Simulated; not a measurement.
# SiH₂O+ (doublet): correlated methods under varied settings

Aim: run SiH₂O+ (doublet) at one geometry under a spread of methods and options, and see what each costs and gives.

Method: the settings change from run to run; program: unnamed code, Gaussian basis.

30 further runs of the same task are left out: 6 for a known fault of the program, 8 that didn't finish, 16 set aside as unsound or not needed.

### 1 What is computed

The geometry is a PBE0/def2-TZVP stationary point (not a proven minimum) of the parent state, kept for this charge and spin.

4 atoms, charge 1, spin multiplicity 2.

Atoms are counted from 1 here; the program's logs count them from 0.

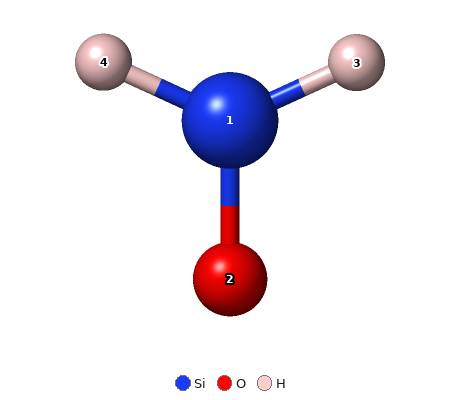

The structure; silicon blue, oxygen red, hydrogen pink; atoms are numbered from 1 in the order of the file.

### 2 CCSD on ROHF/cc-pVDZ

Input file in.yaml:

```yaml
crystal:
  periodic: [false, false, false]
  atoms:
    - {symbol: Si, position_ang: [0.000000, 0.000000, 0.554993]}
    - {symbol: O, position_ang: [0.000000, 0.000000, -1.121434]}
    - {symbol: H, position_ang: [0.000000, 1.331946, 1.168229]}
    - {symbol: H, position_ang: [0.000000, -1.331946, 1.168229]}
basis:
  gaussian: {orbitals: cc-pVDZ}
total_charge: 1
magnetization: {spin_polarized: false, initial_magnetization: 1}
correlation: {method: ccsd, electrons: valence}
output: {forces: true}
```

Started as:

```console
$ dft run in.yaml --threads 1 --pin off --events-out ev --progress --plain --max-ram 2393MiB
```

What it wrote:

```text
Functional definition: HF
  name "HF"
  cite "Fock, Z. Phys. 61, 126 (1930) doi:10.1007/BF01340294"
  parent pbe
  exchange = exact_x
  correlation = 0
397 factors; integrals over basis functions are off by at most 1.0e-3 eV
mean field evaluation 1: about -9901.2453 eV, gradient 7.9e1 eV
mean field evaluation 2: about -9901.2889 eV, gradient 7.8e1 eV
mean field evaluation 4: about -9919.5253 eV, gradient 9.3e0 eV
mean field evaluation 8: about -9921.5630 eV, gradient 8.8e-1 eV
mean field evaluation 16: about -9921.5872 eV, gradient 1.7e-6 eV
mean field evaluation 32: about -9921.0334 eV, gradient 1.7e-4 eV
mean field evaluation 64: about -9919.4445 eV, gradient 1.2e0 eV
mean field evaluation 96: about -9911.3003 eV, gradient 1.5e1 eV
mean field evaluation 128: about -9910.4644 eV, gradient 8.1e0 eV
mean field evaluation 160: about -9918.0721 eV, gradient 2.1e1 eV
mean field evaluation 192: about -9900.5336 eV, gradient 4.5e1 eV
mean field evaluation 224: about -9921.0334 eV, gradient 1.6e-3 eV
mean field evaluation 256: about -9914.3243 eV, gradient 6.9e-1 eV
mean field evaluation 288: about -9910.4195 eV, gradient 3.7e-3 eV
mean field evaluation 320: about -9908.5733 eV, gradient 1.6e-3 eV
mean field evaluation 352: about -9905.8484 eV, gradient 3.3e-1 eV
mean field evaluation 384: about -9910.7740 eV, gradient 4.1e-3 eV
mean field evaluation 416: about -9901.5600 eV, gradient 1.2e-3 eV
mean field evaluation 448: about -9900.7759 eV, gradient 1.2e-3 eV
mean field evaluation 480: about -9900.9317 eV, gradient 2.6e-1 eV
mean field evaluation 512: about -9903.5598 eV, gradient 5.4e0 eV
mean field evaluation 544: about -9901.8404 eV, gradient 1.3e-4 eV
mean field evaluation 576: about -9919.2599 eV, gradient 2.1e-1 eV
mean field evaluation 608: about -9921.5868 eV, gradient 2.2e-1 eV
mean field -9921.58719382 eV, -364.6116042796 hartree, gradient 1.7e-6 eV, S^2 0.750000; 10 other end points of the search recorded, 0 dependent functions left out
mean field evaluation 640: about -9921.7016 eV, gradient 2.8e-1 eV
mean field evaluation 672: about -9911.6856 eV, gradient 1.3e1 eV
mean field evaluation 704: about -9913.0962 eV, gradient 5.8e0 eV
determinant -9921.58719382 eV, -364.6116042796 hartree, with singles and doubles -9928.54120427 eV, -364.8671594501 hartree
determinant -9921.03343191 eV, -364.5912539046 hartree, with singles and doubles -9927.78296912 eV, -364.8392948220 hartree
determinant -9919.29457664 eV, -364.5273521522 hartree, with singles and doubles -9926.33626121 eV, -364.7861292870 hartree
6 core orbitals not correlated: weight in the atoms' cores, before any rotation towards them, 1.000 or more for the frozen orbitals, at most 0.000 for the correlated occupied ones
reference -9921.58719382 eV, -364.6116042796 hartree; 6, 5 occupied and 30, 31 virtual orbitals, 397 factors
second order -6.05535800 eV of doubles, -0.07502542 eV of singles
cycle   1  -6.95568370 eV  change   -1.7e-3 eV  update   2.2e-3
cycle   2  -6.95680042 eV  change   -1.1e-3 eV  update   1.5e-3
cycle   3  -6.95764753 eV  change   -8.5e-4 eV  update   9.5e-4
cycle   4  -6.95796754 eV  change   -3.2e-4 eV  update   3.7e-4
cycle   5  -6.95855212 eV  change   -5.8e-4 eV  update   1.1e-4
cycle   6  -6.95874336 eV  change   -1.9e-4 eV  update   4.8e-5
cycle   7  -6.95871958 eV  change    2.4e-5 eV  update   1.5e-5
cycle   8  -6.95869850 eV  change    2.1e-5 eV  update   7.3e-6
cycle   9  -6.95869731 eV  change    1.2e-6 eV  update   3.3e-6
cycle  10  -6.95869718 eV  change    1.2e-7 eV  update   1.3e-6
cycle  11  -6.95869755 eV  change   -3.7e-7 eV  update   6.4e-7
cycle  12  -6.95869703 eV  change    5.2e-7 eV  update   3.1e-7
cycle  13  -6.95869679 eV  change    2.4e-7 eV  update   1.2e-7
the calculation of the forces begins
Total energy: -9928.54589061 eV, -364.8673316698 hartree
Atom 0 at     0.000000     0.000000     0.554993 Å, force     0.000000     0.000000    -0.818576 eV/Å
Atom 1 at     0.000000     0.000000    -1.121434 Å, force    -0.000000    -0.000000     0.673050 eV/Å
Atom 2 at     0.000000     1.331946     1.168229 Å, force    -0.000000     0.138243     0.072763 eV/Å
Atom 3 at     0.000000    -1.331946     1.168229 Å, force     0.000000    -0.138243     0.072763 eV/Å
Dipole moment:    -0.000000     0.000000     0.761250 e Å
```

Run time: 4 s. Hardware: 1 thread of Arm Neoverse V1, shared host.

From the report: correlation -6.9587 eV; T1 0.031; largest double amplitude 0.06.

### 3 CISD/cc-pVDZ

in.yaml: that of step 2 with these lines changed.

```diff
@@ -11,3 +11,3 @@
 magnetization: {spin_polarized: false, initial_magnetization: 1}
-correlation: {method: ccsd, electrons: valence}
-output: {forces: true}
+correlation: {active_space: {ras: {orbitals: [5, 1, 30], electrons: 11, max_holes: 2, max_particles: 2}, fixed_orbitals: true}}
+scf: {lower_state_search: off}
```

Launched as before.

What it wrote:

```text
Functional definition: HF
  name "HF"
  cite "Fock, Z. Phys. 61, 126 (1930) doi:10.1007/BF01340294"
  parent pbe
  exchange = exact_x
  correlation = 0
these checks for a lower state are left out or cut short: stability, starts, cluster_reference, orbital_swaps, neighbouring_geometries, increment
397 factors; integrals over basis functions are off by at most 1.0e-3 eV
mean field evaluation 1: about -9901.2453 eV, gradient 7.9e1 eV
mean field evaluation 2: about -9901.2889 eV, gradient 7.8e1 eV
mean field evaluation 4: about -9919.5253 eV, gradient 9.3e0 eV
mean field evaluation 8: about -9921.5630 eV, gradient 8.8e-1 eV
mean field evaluation 16: about -9921.5872 eV, gradient 1.7e-6 eV
mean field -9921.58719382 eV, -364.6116042796 hartree, gradient 1.7e-6 eV, S^2 0.750000; 0 other end points of the search recorded, 0 dependent functions left out
reference -9921.58719382 eV, -364.6116042796 hartree; 12, 11 occupied and 30, 31 virtual orbitals, 397 factors
state -9928.06914570 eV, -364.8498116176 hartree
Total energy: -9928.06914570 eV, -364.8498116176 hartree
Checks for a lower state left out: stability, starts, cluster_reference, orbital_swaps, neighbouring_geometries, increment
```

It took 2.2 s on 1 thread of Arm Neoverse V1, shared host.

From the report: 15,794 determinants.

### 4 CCSD(T) on ROHF/cc-pVDZ

in.yaml: that of step 3 with these lines changed.

```diff
@@ -11,3 +11,3 @@
 magnetization: {spin_polarized: false, initial_magnetization: 1}
-correlation: {active_space: {ras: {orbitals: [5, 1, 30], electrons: 11, max_holes: 2, max_particles: 2}, fixed_orbitals: true}}
+correlation: {method: ccsd_t, electrons: outside_noble_gas}
 scf: {lower_state_search: off}
```

Same command.

What it wrote:

```text
Functional definition: HF
  name "HF"
  cite "Fock, Z. Phys. 61, 126 (1930) doi:10.1007/BF01340294"
  parent pbe
  exchange = exact_x
  correlation = 0
these checks for a lower state are left out or cut short: stability, starts, cluster_reference, orbital_swaps, neighbouring_geometries, increment
397 factors; integrals over basis functions are off by at most 1.0e-3 eV
mean field evaluation 1: about -9901.2453 eV, gradient 7.9e1 eV
mean field evaluation 2: about -9901.2889 eV, gradient 7.8e1 eV
mean field evaluation 4: about -9919.5253 eV, gradient 9.3e0 eV
mean field evaluation 8: about -9921.5630 eV, gradient 8.8e-1 eV
mean field evaluation 16: about -9921.5872 eV, gradient 1.7e-6 eV
mean field -9921.58719382 eV, -364.6116042796 hartree, gradient 1.7e-6 eV, S^2 0.750000; 0 other end points of the search recorded, 0 dependent functions left out
6 core orbitals not correlated: weight in the atoms' cores, before any rotation towards them, 1.000 or more for the frozen orbitals, at most 0.000 for the correlated occupied ones
reference -9921.58719382 eV, -364.6116042796 hartree; 6, 5 occupied and 30, 31 virtual orbitals, 397 factors
second order -6.05535800 eV of doubles, -0.07502542 eV of singles
cycle   1  -6.60529842 eV  change   -4.7e-1 eV  update   8.4e-2
cycle   2  -6.84854448 eV  change   -2.4e-1 eV  update   3.0e-2
cycle   3  -6.94771931 eV  change   -9.9e-2 eV  update   2.3e-2
cycle   4  -6.95322903 eV  change   -5.5e-3 eV  update   1.0e-2
cycle   5  -6.95401039 eV  change   -7.8e-4 eV  update   4.4e-3
cycle   6  -6.95781881 eV  change   -3.8e-3 eV  update   2.2e-3
cycle   7  -6.95832956 eV  change   -5.1e-4 eV  update   9.0e-4
cycle   8  -6.95863659 eV  change   -3.1e-4 eV  update   4.6e-4
cycle   9  -6.95874736 eV  change   -1.1e-4 eV  update   1.9e-4
cycle  10  -6.95870355 eV  change    4.4e-5 eV  update   7.0e-5
cycle  11  -6.95871184 eV  change   -8.3e-6 eV  update   2.8e-5
cycle  12  -6.95870218 eV  change    9.7e-6 eV  update   1.2e-5
cycle  13  -6.95870236 eV  change   -1.8e-7 eV  update   4.9e-6
perturbative correction -0.17167734 eV, -0.0063090259 hartree
Total energy: -9928.71757352 eV, -364.8736409004 hartree
Checks for a lower state left out: stability, starts, cluster_reference, orbital_swaps, neighbouring_geometries, increment
```

Wall time 0.72 s (1 thread of Arm Neoverse V1, shared host).

From the report: correlation -7.1304 eV; T1 0.031; largest double amplitude 0.06.

### 5 CCSD on ROHF/6-31++G**

in.yaml: that of step 4 with these lines changed.

```diff
@@ -8,6 +8,5 @@
 basis:
-  gaussian: {orbitals: cc-pVDZ}
+  gaussian: {orbitals: "6-31++G**", fitting: {mean_field: def2-universal-jkfit}}
 total_charge: 1
 magnetization: {spin_polarized: false, initial_magnetization: 1}
-correlation: {method: ccsd_t, electrons: outside_noble_gas}
-scf: {lower_state_search: off}
+correlation: {method: ccsd, electrons: valence}
```

Launched as before.

What it wrote:

```text
Functional definition: HF
  name "HF"
  cite "Fock, Z. Phys. 61, 126 (1930) doi:10.1007/BF01340294"
  parent pbe
  exchange = exact_x
  correlation = 0
241 factors; integrals over basis functions are off by at most 3.4e-1 eV
mean field evaluation 1: about -9900.2277 eV, gradient 8.1e1 eV
mean field evaluation 2: about -9858.5809 eV, gradient 1.4e2 eV
mean field evaluation 4: about -9920.7818 eV, gradient 1.0e1 eV
mean field evaluation 8: about -9921.2363 eV, gradient 9.9e-2 eV
mean field evaluation 16: about -9921.2353 eV, gradient 3.9e-1 eV
mean field evaluation 32: about -9919.1044 eV, gradient 1.5e0 eV
mean field evaluation 64: about -9908.7866 eV, gradient 2.0e1 eV
mean field evaluation 96: about -9918.9016 eV, gradient 2.3e-3 eV
mean field evaluation 128: about -9912.3502 eV, gradient 7.9e0 eV
mean field evaluation 160: about -9911.0656 eV, gradient 9.1e-3 eV
mean field evaluation 192: about -9906.2552 eV, gradient 2.6e0 eV
mean field evaluation 224: about -9905.0154 eV, gradient 6.3e-2 eV
mean field evaluation 256: about -9905.9124 eV, gradient 4.1e0 eV
mean field evaluation 288: about -9910.3043 eV, gradient 5.6e-4 eV
mean field evaluation 320: about -9901.2339 eV, gradient 4.3e0 eV
mean field evaluation 352: about -9918.9016 eV, gradient 7.5e-4 eV
mean field evaluation 384: about -9920.6953 eV, gradient 1.9e-6 eV
mean field -9921.23642211 eV, -364.5987136568 hartree, gradient 7.3e-7 eV, S^2 0.750000; 10 other end points of the search recorded, 0 dependent functions left out
mean field evaluation 416: about -9914.7847 eV, gradient 6.5e0 eV
determinant -9921.23642211 eV, -364.5987136568 hartree, with singles and doubles -9927.97864085 eV, -364.8464856256 hartree
determinant -9920.69533892 eV, -364.5788292164 hartree, with singles and doubles -9927.24365154 eV, -364.8194752668 hartree
determinant -9918.90160965 eV, -364.5129108816 hartree, with singles and doubles -9925.73497212 eV, -364.7640323205 hartree
6 core orbitals not correlated: weight in the atoms' cores, before any rotation towards them, 1.000 or more for the frozen orbitals, at most 0.000 for the correlated occupied ones
reference -9921.23642211 eV, -364.5987136568 hartree; 6, 5 occupied and 42, 43 virtual orbitals, 241 factors
second order -5.90152531 eV of doubles, -0.07365890 eV of singles
cycle   1  -6.72175432 eV  change   -1.8e-1 eV  update   2.4e-2
cycle   2  -6.73936360 eV  change   -1.8e-2 eV  update   7.0e-3
cycle   3  -6.74234278 eV  change   -3.0e-3 eV  update   4.1e-3
cycle   4  -6.74590429 eV  change   -3.6e-3 eV  update   1.7e-3
cycle   5  -6.74710429 eV  change   -1.2e-3 eV  update   1.0e-3
cycle   6  -6.74831258 eV  change   -1.2e-3 eV  update   5.2e-4
cycle   7  -6.74852941 eV  change   -2.2e-4 eV  update   2.0e-4
cycle   8  -6.74861012 eV  change   -8.1e-5 eV  update   9.1e-5
cycle   9  -6.74860110 eV  change    9.0e-6 eV  update   4.0e-5
cycle  10  -6.74858863 eV  change    1.2e-5 eV  update   1.6e-5
cycle  11  -6.74858622 eV  change    2.4e-6 eV  update   6.6e-6
Total energy: -9927.98500833 eV, -364.8467196262 hartree
```

Wall time 3 s (1 thread of Arm Neoverse V1, shared host).

From the report: correlation -6.7486 eV; T1 0.030; largest double amplitude 0.04.

### 6 NEVPT4(SD)(1,2)/6-31G

in.yaml: that of step 5 with these lines changed.

```diff
@@ -8,5 +8,6 @@
 basis:
-  gaussian: {orbitals: "6-31++G**", fitting: {mean_field: def2-universal-jkfit}}
+  gaussian: {orbitals: 6-31G}
 total_charge: 1
 magnetization: {spin_polarized: false, initial_magnetization: 1}
-correlation: {method: ccsd, electrons: valence}
+correlation: {method: fic_nevpt4_sd, electrons: outside_noble_gas, active_space: {window: {electrons: 1, orbitals: 2}}}
+accuracy: high
```

Same command.

What it wrote:

```text
Functional definition: HF
  name "HF"
  cite "Fock, Z. Phys. 61, 126 (1930) doi:10.1007/BF01340294"
  parent pbe
  exchange = exact_x
  correlation = 0
543 factors; integrals over basis functions are off by at most 3.6e-9 eV
mean field evaluation 1: about -9897.9522 eV, gradient 7.8e1 eV
mean field evaluation 2: about -9897.9597 eV, gradient 7.8e1 eV
mean field evaluation 4: about -9916.8444 eV, gradient 8.6e0 eV
mean field evaluation 8: about -9918.9227 eV, gradient 5.0e-1 eV
mean field evaluation 16: about -9918.9267 eV, gradient 1.0e-6 eV
mean field evaluation 32: about -9916.6969 eV, gradient 1.0e-1 eV
mean field evaluation 64: about -9918.2861 eV, gradient 2.1e-1 eV
mean field evaluation 96: about -9902.9393 eV, gradient 1.3e1 eV
mean field -9918.92669668 eV, -364.5138328132 hartree, gradient 3.0e-8 eV, S^2 0.750000; 10 other end points of the search recorded, 0 dependent functions left out
reference -9918.92669668 eV, -364.5138328132 hartree; 12, 11 occupied and 14, 15 virtual orbitals, 543 factors
state -9918.92669668 eV, -364.5138328132 hartree
state -9918.92669668 eV, -364.5138328132 hartree; corrected -9923.23204567 eV, -364.6720514701 hartree
WARN: 1 active orbitals are nearly empty or full. The corrections depend on them more than the energy does, and are more stable in an active space without them
Total energy: -9923.23204567 eV, -364.6720514701 hartree
```

Run time: 1.4 s. Hardware: 1 thread of Arm Neoverse V1, shared host.

From the report: 1 determinant; active occupations 1.00, 0.00. The report marks this result as in doubt.

### 7 BCCD/cc-pVDZ

Input file in.yaml:

```yaml
crystal:
  periodic: [false, false, false]
  atoms:
    - {symbol: Si, position_ang: [0.000000, 0.000000, 0.554993]}
    - {symbol: O, position_ang: [0.000000, 0.000000, -1.121434]}
    - {symbol: H, position_ang: [0.000000, 1.331946, 1.168229]}
    - {symbol: H, position_ang: [0.000000, -1.331946, 1.168229]}
basis:
  gaussian: {orbitals: cc-pVDZ}
total_charge: 1
magnetization: {spin_polarized: true, initial_magnetization: 1}
hamiltonian: {xc: {name: r2SCAN}, pseudopotentials: {relativity: scalar}}
correlation: {method: bccd, electrons: outside_noble_gas}
output: {forces: true}
```

Launched as before.

What it wrote:

```text
Functional definition: r2SCAN
  name "r2SCAN"
  cite "Furness, Kaplan, Ning, Perdew & Sun, J. Phys. Chem. Lett. 11, 8208 (2020) doi:10.1021/acs.jpclett.0c02405"
  cite "Furness, Kaplan, Ning, Perdew & Sun, J. Phys. Chem. Lett. 11, 9248 (2020) doi:10.1021/acs.jpclett.0c03077"
  parent r2scan
  parameter k0 = 0.174
  parameter k1 = 0.065
  parameter a1 = 4.9479
  exchange = r2scan_x(k0 = k0, k1 = k1, a1 = a1)
  correlation = r2scan_c
397 factors; integrals over basis functions are off by at most 1.0e-3 eV
mean field evaluation 1: about -9930.8633 eV, gradient 7.6e1 eV
mean field evaluation 2: about -9930.8576 eV, gradient 7.6e1 eV
mean field evaluation 4: about -9952.5606 eV, gradient 2.8e1 eV
mean field evaluation 8: about -9960.4471 eV, gradient 1.3e0 eV
mean field evaluation 16: about -9960.4481 eV, gradient 9.4e-5 eV
mean field evaluation 32: about -9906.8739 eV, gradient 3.7e1 eV
mean field -9960.44809747 eV, -366.0397161479 hartree, gradient 8.9e-7 eV, S^2 0.760486; 2 other end points of the search recorded, 0 dependent functions left out
6 core orbitals not correlated: weight in the atoms' cores, before any rotation towards them, 1.000 or more for the frozen orbitals, at most 0.000 for the correlated occupied ones
reference -9937.15800040 eV, -365.1838208670 hartree; 6, 5 occupied and 30, 31 virtual orbitals, 397 factors
second order -6.71268564 eV of doubles, -0.39615332 eV of singles
cycle   1  -7.04229844 eV  change    6.3e-2 eV  update   1.0e-1
cycle   2  -7.30273292 eV  change   -2.6e-1 eV  update   4.8e-2
cycle   3  -7.38959108 eV  change   -8.7e-2 eV  update   1.3e-2
cycle   4  -7.40546062 eV  change   -1.6e-2 eV  update   5.3e-3
cycle   5  -7.40787537 eV  change   -2.4e-3 eV  update   3.3e-3
cycle   6  -7.40802498 eV  change   -1.5e-4 eV  update   1.5e-3
cycle   7  -7.40852585 eV  change   -5.0e-4 eV  update   6.3e-4
cycle   8  -7.40863426 eV  change   -1.1e-4 eV  update   2.6e-4
cycle   9  -7.40861934 eV  change    1.5e-5 eV  update   1.2e-4
cycle  10  -7.40858084 eV  change    3.9e-5 eV  update   5.6e-5
cycle  11  -7.40860462 eV  change   -2.4e-5 eV  update   2.7e-5
cycle  12  -7.40859775 eV  change    6.9e-6 eV  update   1.1e-5
cycle  13  -7.40860763 eV  change   -9.9e-6 eV  update   5.0e-6
cycle  14  -7.40860752 eV  change    1.1e-7 eV  update   1.6e-6
cycle  15  -7.40860639 eV  change    1.1e-6 eV  update   7.4e-7
cycle  16  -7.40860601 eV  change    3.9e-7 eV  update   3.8e-7
the calculation of the forces begins
Total energy: -9944.56660640 eV, -365.4560821160 hartree
Relativity: scalar
Atom 0 at     0.000000     0.000000     0.554993 Å, force     0.000000     0.000000    -0.856122 eV/Å
Atom 1 at     0.000000     0.000000    -1.121434 Å, force    -0.000000     0.000000     0.729676 eV/Å
Atom 2 at     0.000000     1.331946     1.168229 Å, force    -0.000000     0.119161     0.063223 eV/Å
Atom 3 at     0.000000    -1.331946     1.168229 Å, force     0.000000    -0.119161     0.063223 eV/Å
Dipole moment:    -0.000000    -0.000000     0.765274 e Å
```

Wall time 7.5 s (1 thread of Arm Neoverse V1, shared host).

From the report: ⟨S²⟩ of the determinant 0.760 (pure doublet: 0.75); correlation -7.4086 eV; largest double amplitude 0.05.

### 8 CASSCF(9,6)/cc-pVDZ

in.yaml: that of step 7 with these lines changed.

```diff
@@ -10,5 +10,3 @@
 total_charge: 1
-magnetization: {spin_polarized: true, initial_magnetization: 1}
-hamiltonian: {xc: {name: r2SCAN}, pseudopotentials: {relativity: scalar}}
-correlation: {method: bccd, electrons: outside_noble_gas}
-output: {forces: true}
+magnetization: {spin_polarized: false, initial_magnetization: 1}
+correlation: {active_space: {window: {electrons: 9, orbitals: 6}}}
```

Same command.

What it wrote:

```text
Functional definition: HF
  name "HF"
  cite "Fock, Z. Phys. 61, 126 (1930) doi:10.1007/BF01340294"
  parent pbe
  exchange = exact_x
  correlation = 0
397 factors; integrals over basis functions are off by at most 1.0e-3 eV
mean field evaluation 1: about -9901.2453 eV, gradient 7.9e1 eV
mean field evaluation 2: about -9901.2889 eV, gradient 7.8e1 eV
mean field evaluation 4: about -9919.5253 eV, gradient 9.3e0 eV
mean field evaluation 8: about -9921.5630 eV, gradient 8.8e-1 eV
mean field evaluation 16: about -9921.5872 eV, gradient 1.7e-6 eV
mean field evaluation 32: about -9919.2946 eV, gradient 2.2e-3 eV
mean field evaluation 64: about -9921.5855 eV, gradient 2.7e-1 eV
mean field evaluation 96: about -9903.0750 eV, gradient 4.8e1 eV
mean field evaluation 128: about -9921.0333 eV, gradient 1.9e-1 eV
mean field -9921.58719382 eV, -364.6116042796 hartree, gradient 1.7e-6 eV, S^2 0.750000; 10 other end points of the search recorded, 0 dependent functions left out
reference -9921.58719382 eV, -364.6116042796 hartree; 12, 11 occupied and 30, 31 virtual orbitals, 397 factors
state -9922.15234556 eV, -364.6323732231 hartree
Total energy: -9922.15234556 eV, -364.6323732231 hartree
```

Run time: 3 s. Hardware: 1 thread of Arm Neoverse V1, shared host.

From the report: 90 determinants; active occupations 2.00, 2.00, 2.00, 1.98, 1.00, 0.02.

[end of part 1 of 2]
